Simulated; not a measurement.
# Cd: geometry relaxation (part 1 of 2)

System: Cd (P6₃/mmc, 4 atoms in the cell).
Method: DFT PBEsol, scalar-relativistic, plane waves, PAW, no spin polarisation.

The structure was made by swapping elements on the sites of another compound; it need not be a known phase. It belongs to a series of runs on one base structure; here: Co -> Cd on all its sites, cell and atoms relaxed.

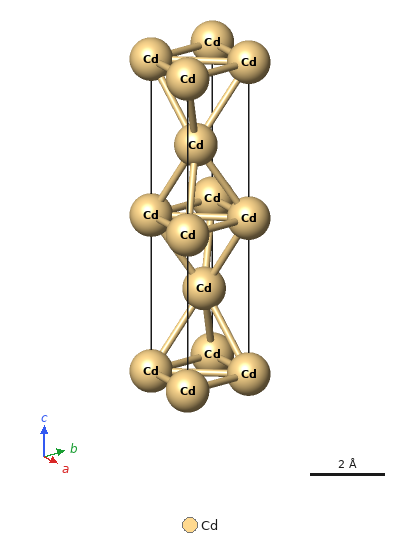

Fig. 1: The input geometry (ball-and-stick view of the cell of the calculation, seen slightly off an axis). An atom can appear more than once, as a periodic image. Near neighbours in the periodic cell (some may lie outside the picture): Cd has 12 Cd at 2.67 to 2.69 Å.

### Input file
```yaml
crystal:
  lattice:
    - [2.686684311, 0.0, 0.0]
    - [-1.3433421555, 2.3267368652, 0.0]
    - [0.0, 0.0, 8.7157529125]
  atoms:
    - { symbol: Cd, position: [0.0, 0.0, 0.0] }
    - { symbol: Cd, position: [0.3333333333, 0.6666666667, 0.25] }
    - { symbol: Cd, position: [0.0, 0.0, 0.5] }
    - { symbol: Cd, position: [0.6666666667, 0.3333333333, 0.75] }
basis:
  ecutwfc: 420
kpoints:
  mp_grid: { grid: [12, 12, 4] }
hamiltonian:
  xc: pbesol
scf:
  occupations: { method: gaussian, width: 0.1 }
output:
  forces: true
  stress: true
  eigenvalues: true
relax:
  adjacent_minimum: "off"
  f_tol: 0.05
  max_steps: 60
  cell: { stress_tol: 0.5 }
```

Launched with:
```bash
dft run input.yaml --threads 1 --pin off --max-ram 2560MiB --backend cpu --events-out ev --progress --plain --runs-dir out
```

### The program's output
```
Engine: dft, aarch64-unknown-linux-gnu
Pseudopotentials: kind: paw
Pseudopotential: Cd, paw, valence charge 20, recommended cutoff 420 eV (normal), Cd.paw
Functional definition: PBEsol
  exchange = pbesol_x
  correlation = pbesol_c
Crystal: 4 atoms, lattice volume = 54.484 Å³
Basis set: ecut = 420 eV, 1091 PW (Γ), exchange–correlation on 36×36×120 points (8 copies of the dense FFT grid, shifted against one another)
Bands: 48, of which v1, the nominal top of the filled ones, is band 40 counted from 1 (39 counted from 0)
Symmetry: 24 space group operations
Space group: P63/mmc (ITA 194), of the structure as read, at distance tolerance 3.8e-5 Å
k-points: 57 of 576
Non-local potential: Cd, projectors of the file, l = 0: 3, l = 1: 2, l = 2: 2, l = 3: 1
PAW form: soft (Blöchl's): semilocal exchange-correlation on the pseudo side does not see the compensation charge
PAW frozen core: Cd, regenerated for the run's functional, and the local potential with it (the file was generated under x = pbe(κ = 0.804, μ = 0.2195149727645171), c = pbe(β = 0.06672455060314922))
PAW one-centre angular grid: Cd, 590 points (default); XC on 64 Gauss nodes
Initial density: superposition of atomic densities (neutral atoms: chi_scale 0, normalization atom), corrected by the library's trained network
Initial wavefunctions: pseudopotential atomic-orbital guess
Functional: x = pbesol(κ = 0.804, μ = 0.12345679012345678), c = pbesol(β = 0.046)
SCF iter   1: F=—  HF=-32731.499191 eV  |F-HF|=—  |Δ(HF+E_count)|=         —  Δρ=8.59e-3  dr2=3.24e-2  ethr=1.77e-3  ⟨swp⟩=6.3  Hψ=9273  notcnv=0  defer=27
preconditioner: auto → Resta (q_TF=auto, 2.909 Å⁻¹)  ε∞=5.5  [insulator: Δε(μ)=0.136 eV  Ē_g=16.517 eV  σ=0.100 eV  W_gap=0.66  n_scr=26 (ndim 8)  ℏωp=34.9 eV  f_vac=0.000  D(μ)=0.20/eV (n_scr^D=2)  ε∞_Penn≈5.5]
SCF iter   2: F=—  HF=-32731.488829 eV  |F-HF|=—  |Δ(HF+E_count)|=   1.04e-2  Δρ=2.42e-3  dr2=2.80e-3  ethr=4.05e-5  ⟨swp⟩=2.1  Hψ=4457  notcnv=0  defer=36
SCF iter   3: F=—  HF=-32731.488356 eV  |F-HF|=—  |Δ(HF+E_count)|=   4.73e-4  Δρ=8.67e-4  dr2=2.09e-4  ethr=3.50e-6  ⟨swp⟩=2.0  Hψ=3627  notcnv=0  defer=36
SCF iter   4: F=—  HF=-32731.488362 eV  |F-HF|=—  |Δ(HF+E_count)|=   6.57e-6  Δρ=8.79e-5  dr2=2.07e-6  ethr=2.61e-7  ⟨swp⟩=2.6  Hψ=4888  notcnv=0  defer=36
SCF iter   5: F=—  HF=-32731.488394 eV  |F-HF|=—  |Δ(HF+E_count)|=   3.12e-5  Δρ=1.65e-5  dr2=9.55e-8  ethr=2.58e-9  ⟨swp⟩=2.5  Hψ=4878  notcnv=0  defer=36
SCF iter   6: F=-32731.488394 eV  HF=-32731.488394 eV  |F-HF|=7.41e-9  |Δ(HF+E_count)|=   1.93e-8  Δρ=5.58e-6  dr2=1.14e-8  ethr=1.19e-10  ⟨swp⟩=5.9  Hψ=11784  notcnv=0
SCF 1 converged in 6 iterations: F = -32731.488394 eV  dr2 = 1.14e-8
  greatest PAW one-centre occupation: 1.000 electrons in one spin orbital (limit 2), on the Cd atom at site 2 (counted from 0), in its partial waves of l = 0
relax step   1: F+E_penalty+E_count = -32731.48839359 eV  Δ(F+E_penalty+E_count) = +0.000e0 eV  max|allowed force component| = 6.060e-16 eV/Å  Δτ_max = 0.0000 Å  P = +82.969 GPa  Ω = 54.484 Å³  (6 SCF iters, dr2 threshold 1.00e-7 eV, accepted)
Crystal: 4 atoms, lattice volume = 62.905 Å³
Basis set: ecut = 420 eV, 1243 PW (Γ), exchange–correlation on 36×36×120 points (8 copies of the dense FFT grid, shifted against one another)
Initial density: handed on by an earlier stage of this run
Initial wavefunctions: those handed on with the density
iter 1 solved again at ethr=1.08e-4 eV; its pass at ethr=3.10e-3 eV (dr2=8.63e-2 eV) is discarded
SCF iter   1: F=—  HF=-32734.503402 eV  |F-HF|=—  |Δ(HF+E_count)|=         —  Δρ=1.15e-2  dr2=8.74e-2  ethr=1.08e-4  ⟨swp⟩=1.5  Hψ=13544  notcnv=0
preconditioner: auto → Resta (q_TF=auto, 2.840 Å⁻¹)  ε∞=5.5  [insulator: Δε(μ)=0.126 eV  Ē_g=15.373 eV  σ=0.100 eV  W_gap=0.61  n_scr=26 (ndim 8)  ℏωp=32.4 eV  f_vac=0.000  D(μ)=0.36/eV (n_scr^D=2)  ε∞_Penn≈5.5]
SCF iter   2: F=—  HF=-32734.478135 eV  |F-HF|=—  |Δ(HF+E_count)|=   2.53e-2  Δρ=4.93e-3  dr2=1.43e-2  ethr=1.08e-4  ⟨swp⟩=2.4  Hψ=3772  notcnv=0
SCF iter   3: F=—  HF=-32734.473465 eV  |F-HF|=—  |Δ(HF+E_count)|=   4.67e-3  Δρ=1.60e-3  dr2=1.09e-3  ethr=1.78e-5  ⟨swp⟩=2.3  Hψ=3602  notcnv=0
SCF iter   4: F=—  HF=-32734.473327 eV  |F-HF|=—  |Δ(HF+E_count)|=   1.38e-4  Δρ=2.91e-4  dr2=2.38e-5  ethr=1.37e-6  ⟨swp⟩=2.4  Hψ=3817  notcnv=0
SCF iter   5: F=—  HF=-32734.473437 eV  |F-HF|=—  |Δ(HF+E_count)|=   1.09e-4  Δρ=3.35e-5  dr2=4.84e-7  ethr=2.98e-8  ⟨swp⟩=2.8  Hψ=5447  notcnv=0
SCF iter   6: F=-32734.473437 eV  HF=-32734.473437 eV  |F-HF|=2.28e-8  |Δ(HF+E_count)|=   3.34e-8  Δρ=8.38e-6  dr2=3.12e-8  ethr=5.00e-10  ⟨swp⟩=4.9  Hψ=9427  notcnv=0
SCF 2 converged in 6 iterations: F = -32734.473437 eV  dr2 = 3.12e-8
relax step   2: F+E_penalty+E_count = -32734.47343652 eV  Δ(F+E_penalty+E_count) = -2.985e0 eV  max|allowed force component| = 3.284e-16 eV/Å  Δτ_max = 0.0000 Å  P = +36.459 GPa  Ω = 62.905 Å³  energy of the carried Pulay correction = -4.417e-3 eV  (6 SCF iters, dr2 threshold 4.00e-7 eV, accepted)
Crystal: 4 atoms, lattice volume = 71.542 Å³
Basis set: ecut = 420 eV, 1387 PW (Γ), exchange–correlation on 36×36×120 points (8 copies of the dense FFT grid, shifted against one another)
iter 1 solved again at ethr=8.92e-5 eV; its pass at ethr=3.10e-3 eV (dr2=7.13e-2 eV) is discarded
SCF iter   1: F=—  HF=-32735.757471 eV  |F-HF|=—  |Δ(HF+E_count)|=         —  Δρ=9.48e-3  dr2=7.22e-2  ethr=8.92e-5  ⟨swp⟩=1.9  Hψ=14335  notcnv=0
preconditioner: auto → Kerker (q_TF=auto, 2.780 Å⁻¹)  [metal: Δε(μ)=0.069 eV  Ē_g=14.341 eV  σ=0.100 eV  W_gap=0.35  n_scr=26 (ndim 8)  ℏωp=30.4 eV  f_vac=0.000  D(μ)=0.89/eV (n_scr^D=4)]
SCF iter   2: F=—  HF=-32735.737840 eV  |F-HF|=—  |Δ(HF+E_count)|=   1.96e-2  Δρ=4.63e-3  dr2=1.75e-2  ethr=8.92e-5  ⟨swp⟩=2.3  Hψ=3955  notcnv=0
SCF iter   3: F=—  HF=-32735.731471 eV  |F-HF|=—  |Δ(HF+E_count)|=   6.37e-3  Δρ=1.37e-3  dr2=1.11e-3  ethr=2.19e-5  ⟨swp⟩=2.1  Hψ=3485  notcnv=0
SCF iter   4: F=—  HF=-32735.731313 eV  |F-HF|=—  |Δ(HF+E_count)|=   1.58e-4  Δρ=3.08e-4  dr2=3.56e-5  ethr=1.38e-6  ⟨swp⟩=2.1  Hψ=3714  notcnv=0
SCF iter   5: F=—  HF=-32735.731714 eV  |F-HF|=—  |Δ(HF+E_count)|=   4.01e-4  Δρ=4.99e-5  dr2=1.74e-6  ethr=4.45e-8  ⟨swp⟩=2.5  Hψ=4922  notcnv=0
SCF iter   6: F=-32735.731714 eV  HF=-32735.731714 eV  |F-HF|=3.62e-8  |Δ(HF+E_count)|=   3.91e-8  Δρ=1.08e-5  dr2=9.64e-8  ethr=5.00e-10  ⟨swp⟩=5.8  Hψ=9983  notcnv=0
SCF 3 converged in 6 iterations: F = -32735.731714 eV  dr2 = 9.64e-8
  greatest PAW one-centre occupation: 1.000 electrons in one spin orbital (limit 2), on the Cd atom at site 3 (counted from 0), in its partial waves of l = 0
relax step   3: F+E_penalty+E_count = -32735.73171444 eV  Δ(F+E_penalty+E_count) = -1.258e0 eV  max|allowed force component| = 2.914e-16 eV/Å  Δτ_max = 0.0000 Å  P = +12.944 GPa  Ω = 71.542 Å³  energy of the carried Pulay correction = -8.339e-3 eV  (6 SCF iters, dr2 threshold 4.00e-7 eV, accepted)
Crystal: 4 atoms, lattice volume = 81.108 Å³
Basis set: ecut = 420 eV, 1593 PW (Γ), exchange–correlation on 36×36×120 points (8 copies of the dense FFT grid, shifted against one another)
iter 1 solved again at ethr=7.16e-5 eV; its pass at ethr=3.10e-3 eV (dr2=5.73e-2 eV) is discarded
SCF iter   1: F=—  HF=-32736.046035 eV  |F-HF|=—  |Δ(HF+E_count)|=         —  Δρ=7.65e-3  dr2=5.79e-2  ethr=7.16e-5  ⟨swp⟩=2.0  Hψ=14417  notcnv=0
preconditioner: auto → Resta (q_TF=auto, 2.722 Å⁻¹)  ε∞=5.5  [insulator: Δε(μ)=0.127 eV  Ē_g=13.463 eV  σ=0.100 eV  W_gap=0.55  n_scr=38 (ndim 8)  ℏωp=28.6 eV  f_vac=0.000  D(μ)=1.13/eV (n_scr^D=4)  ε∞_Penn≈5.5]
SCF iter   2: F=—  HF=-32736.028709 eV  |F-HF|=—  |Δ(HF+E_count)|=   1.73e-2  Δρ=3.56e-3  dr2=1.13e-2  ethr=7.16e-5  ⟨swp⟩=2.5  Hψ=3780  notcnv=0
SCF iter   3: F=—  HF=-32736.023899 eV  |F-HF|=—  |Δ(HF+E_count)|=   4.81e-3  Δρ=9.79e-4  dr2=7.57e-4  ethr=1.42e-5  ⟨swp⟩=2.4  Hψ=3761  notcnv=0
SCF iter   4: F=—  HF=-32736.023732 eV  |F-HF|=—  |Δ(HF+E_count)|=   1.68e-4  Δρ=2.62e-4  dr2=2.76e-5  ethr=9.47e-7  ⟨swp⟩=2.0  Hψ=3746  notcnv=0
SCF iter   5: F=—  HF=-32736.024665 eV  |F-HF|=—  |Δ(HF+E_count)|=   9.33e-4  Δρ=3.19e-5  dr2=6.29e-7  ethr=3.45e-8  ⟨swp⟩=2.2  Hψ=4620  notcnv=0
SCF iter   6: F=-32736.024665 eV  HF=-32736.024665 eV  |F-HF|=2.59e-8  |Δ(HF+E_count)|=   1.04e-7  Δρ=8.15e-6  dr2=3.93e-8  ethr=5.00e-10  ⟨swp⟩=5.4  Hψ=9552  notcnv=0
SCF 4 converged in 6 iterations: F = -32736.024665 eV  dr2 = 3.93e-8
relax step   4: F+E_penalty+E_count = -32736.02466514 eV  Δ(F+E_penalty+E_count) = -2.930e-1 eV  max|allowed force component| = 3.701e-17 eV/Å  Δτ_max = 0.0000 Å  P = -2.100 GPa  Ω = 81.108 Å³  energy of the carried Pulay correction = -1.211e-2 eV  (6 SCF iters, dr2 threshold 4.00e-7 eV, accepted)
Crystal: 4 atoms, lattice volume = 79.629 Å³
Basis set: ecut = 420 eV, 1569 PW (Γ), exchange–correlation on 36×36×120 points (8 copies of the dense FFT grid, shifted against one another)
iter 1 solved again at ethr=1.21e-6 eV; its pass at ethr=3.10e-3 eV (dr2=9.72e-4 eV) is discarded
SCF iter   1: F=—  HF=-32736.034942 eV  |F-HF|=—  |Δ(HF+E_count)|=         —  Δρ=1.02e-3  dr2=9.74e-4  ethr=1.21e-6  ⟨swp⟩=2.1  Hψ=13226  notcnv=0
preconditioner: auto → Kerker (q_TF=auto, 2.730 Å⁻¹)  [metal: Δε(μ)=0.055 eV  Ē_g=13.453 eV  σ=0.100 eV  W_gap=0.30  n_scr=38 (ndim 8)  ℏωp=28.8 eV  f_vac=0.000  D(μ)=1.07/eV (n_scr^D=4)]
SCF iter   2: F=—  HF=-32736.034676 eV  |F-HF|=—  |Δ(HF+E_count)|=   2.66e-4  Δρ=5.76e-4  dr2=2.99e-4  ethr=1.21e-6  ⟨swp⟩=1.0  Hψ=2736  notcnv=0
SCF iter   3: F=—  HF=-32736.035355 eV  |F-HF|=—  |Δ(HF+E_count)|=   6.79e-4  Δρ=1.19e-4  dr2=1.20e-5  ethr=3.74e-7  ⟨swp⟩=2.2  Hψ=3547  notcnv=0
SCF iter   4: F=—  HF=-32736.035354 eV  |F-HF|=—  |Δ(HF+E_count)|=   1.22e-6  Δρ=5.34e-5  dr2=1.15e-6  ethr=1.51e-8  ⟨swp⟩=2.0  Hψ=3922  notcnv=0
SCF iter   5: F=-32736.035354 eV  HF=-32736.035354 eV  |F-HF|=1.07e-9  |Δ(HF+E_count)|=   8.86e-9  Δρ=7.10e-6  dr2=3.94e-8  ethr=5.00e-10  ⟨swp⟩=4.4  Hψ=8453  notcnv=0
SCF 5 converged in 5 iterations: F = -32736.035354 eV  dr2 = 3.94e-8
relax step   5: F+E_penalty+E_count = -32736.03535404 eV  Δ(F+E_penalty+E_count) = -1.069e-2 eV  max|allowed force component| = 9.861e-32 eV/Å  Δτ_max = 0.0000 Å  P = -0.088 GPa  Ω = 79.629 Å³  energy of the carried Pulay correction = -1.156e-2 eV  (5 SCF iters, dr2 threshold 4.00e-7 eV, accepted)
Basis set: ecut = 420 eV, 1569 PW (Γ), exchange–correlation on 48×48×144 points (8 copies of the dense FFT grid, shifted against one another)
Initial wavefunctions: pseudopotential atomic-orbital guess (no wavefunctions were taken with the density)
iter 1 solved again at ethr=1.37e-6 eV; its pass at ethr=3.10e-3 eV (dr2=1.10e-3 eV) is discarded
SCF iter   1: F=—  HF=-32736.137760 eV  |F-HF|=—  |Δ(HF+E_count)|=         —  Δρ=2.26e-3  dr2=1.09e-3  ethr=1.37e-6  ⟨swp⟩=2.3  Hψ=13969  notcnv=0
preconditioner: auto → Kerker (q_TF=auto, 2.730 Å⁻¹)  [metal: Δε(μ)=0.054 eV  Ē_g=13.465 eV  σ=0.100 eV  W_gap=0.29  n_scr=38 (ndim 8)  ℏωp=28.8 eV  f_vac=0.000  D(μ)=1.07/eV (n_scr^D=4)]
SCF iter   2: F=—  HF=-32736.137256 eV  |F-HF|=—  |Δ(HF+E_count)|=   5.04e-4  Δρ=8.45e-4  dr2=1.24e-4  ethr=1.37e-6  ⟨swp⟩=2.0  Hψ=4609  notcnv=0
SCF iter   3: F=—  HF=-32736.137306 eV  |F-HF|=—  |Δ(HF+E_count)|=   4.98e-5  Δρ=3.17e-4  dr2=4.03e-5  ethr=1.55e-7  ⟨swp⟩=2.4  Hψ=4441  notcnv=0
SCF iter   4: F=—  HF=-32736.137333 eV  |F-HF|=—  |Δ(HF+E_count)|=   2.64e-5  Δρ=3.85e-5  dr2=4.92e-7  ethr=5.03e-8  ⟨swp⟩=2.0  Hψ=4101  notcnv=0
SCF iter   5: F=—  HF=-32736.137324 eV  |F-HF|=—  |Δ(HF+E_count)|=   8.14e-6  Δρ=4.48e-6  dr2=1.83e-8  ethr=6.15e-10  ⟨swp⟩=3.0  Hψ=5664  notcnv=0
SCF iter   6: F=-32736.137324 eV  HF=-32736.137324 eV  |F-HF|=8.73e-11  |Δ(HF+E_count)|=   4.51e-9  Δρ=1.20e-6  dr2=9.73e-10  ethr=5.00e-12  ⟨swp⟩=4.0  Hψ=7999  notcnv=0
SCF 6 converged in 6 iterations: F = -32736.137324 eV  dr2 = 9.73e-10
relax step   6: F+E_penalty+E_count = -32736.13732441 eV  Δ(F+E_penalty+E_count) = -1.020e-1 eV  max|allowed force component| = 7.401e-17 eV/Å  Δτ_max = 0.0000 Å  P = +2.884 GPa  Ω = 79.629 Å³  stress off target by 3.10e0 GPa  SCF on the basis re-selected at this cell (its energy is not comparable with the rows above)  (6 SCF iters)
basis re-selected at this cell: Δ(F+E_penalty+E_count) = -1.020e-1 eV, ΔP = +2.973 GPa vs the last step (what re-selecting the basis moved, of the pressure what is left beyond the Pulay correction that the steps carried, after the strain that the cell walked since its last selection, with what the two solves' SCF thresholds leave and, on support functions, any second-order correction that the steps lacked; it is no measure of the basis error at this ecutwfc). The dense FFT grid was sized anew with the basis: this SCF ran on 24×24×72 points, the steps before it on 18×18×60, so part of this shift can come from that change (see relax.cell in the input reference). This SCF's stress stands 3.10e0 GPa from its target on what of the cell is left free (relax.cell.stress_tol is 5.00e-1 GPa) and its largest allowed force component is 7.40e-17 eV/Å (relax.f_tol is 5.00e-2 eV/Å): not within both, so this SCF does not close the relaxation
Crystal: 4 atoms, lattice volume = 81.727 Å³
Basis set: ecut = 420 eV, 1593 PW (Γ), exchange–correlation on 48×48×144 points (8 copies of the dense FFT grid, shifted against one another)
iter 1 solved again at ethr=2.75e-6 eV; its pass at ethr=3.10e-3 eV (dr2=2.20e-3 eV) is discarded
SCF iter   1: F=—  HF=-32736.163636 eV  |F-HF|=—  |Δ(HF+E_count)|=         —  Δρ=1.62e-3  dr2=2.42e-3  ethr=2.75e-6  ⟨swp⟩=1.6  Hψ=11760  notcnv=0
preconditioner: auto → Resta (q_TF=auto, 2.719 Å⁻¹)  ε∞=5.6  [insulator: Δε(μ)=0.118 eV  Ē_g=13.312 eV  σ=0.100 eV  W_gap=0.52  n_scr=38 (ndim 8)  ℏωp=28.5 eV  f_vac=0.000  D(μ)=1.18/eV (n_scr^D=4)  ε∞_Penn≈5.6]
SCF iter   2: F=—  HF=-32736.162917 eV  |F-HF|=—  |Δ(HF+E_count)|=   7.18e-4  Δρ=5.97e-4  dr2=3.49e-4  ethr=2.75e-6  ⟨swp⟩=2.1  Hψ=3881  notcnv=0
SCF iter   3: F=—  HF=-32736.162829 eV  |F-HF|=—  |Δ(HF+E_count)|=   8.80e-5  Δρ=2.33e-4  dr2=3.81e-5  ethr=4.36e-7  ⟨swp⟩=2.4  Hψ=3648  notcnv=0
SCF iter   4: F=—  HF=-32736.162823 eV  |F-HF|=—  |Δ(HF+E_count)|=   6.09e-6  Δρ=4.43e-5  dr2=8.27e-7  ethr=4.76e-8  ⟨swp⟩=2.4  Hψ=3923  notcnv=0
SCF iter   5: F=-32736.162823 eV  HF=-32736.162823 eV  |F-HF|=1.22e-9  |Δ(HF+E_count)|=   1.02e-7  Δρ=5.22e-6  dr2=1.62e-8  ethr=5.00e-10  ⟨swp⟩=4.7  Hψ=8663  notcnv=0
SCF 7 converged in 5 iterations: F = -32736.162823 eV  dr2 = 1.62e-8
relax step   7: F+E_penalty+E_count = -32736.16282313 eV  Δ(F+E_penalty+E_count) = -2.550e-2 eV  max|allowed force component| = 1.110e-16 eV/Å  Δτ_max = 0.0000 Å  P = +1.085 GPa  Ω = 81.727 Å³  energy of the carried Pulay correction = -6.136e-4 eV  (5 SCF iters, dr2 threshold 4.00e-7 eV, accepted)
Crystal: 4 atoms, lattice volume = 83.090 Å³
Basis set: ecut = 420 eV, 1617 PW (Γ), exchange–correlation on 48×48×144 points (8 copies of the dense FFT grid, shifted against one another)
iter 1 solved again at ethr=1.18e-6 eV; its pass at ethr=3.10e-3 eV (dr2=9.46e-4 eV) is discarded
```

Time and hardware: the PBEsol cell relaxation behind this (4 atoms in its input) took 82 s of wall time on one thread of Arm Neoverse V1, with a peak memory of 0.44 GiB. The host was shared, and the program was a development build.
